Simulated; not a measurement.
# Band structure of SnSe₂

A single layer of SnSe₂ with a hexagonal cell, 3.2 Å from its lowest to its highest nuclei; a = 3.866 Å in the plane. The plot shows bands calculated with the PBE functional (a plane-wave cutoff of 420 eV and 8 × 8 × 1 k-points). Zero is the top of the valence band.

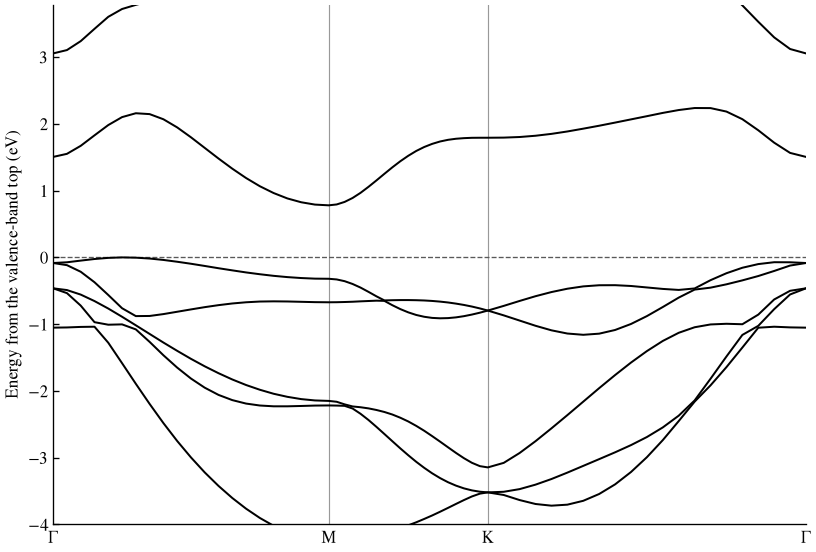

**Where on the path is the highest filled state?** Between Γ and M (about 25 % of the way from Γ).

**Where is the bottom of the conduction band?** At M.

**Is the gap on this path direct, and how large is it?** Indirect, 0.78 eV; the smallest vertical gap is 1.10 eV.

Spin–orbit coupling is left out.

Run time: 2.8 s on 4 threads of Arm Neoverse V2, shared host (SCF and bands, PBE, SnSe2, 3 atoms, k-mesh 8×8×1, cutoff 420 eV).
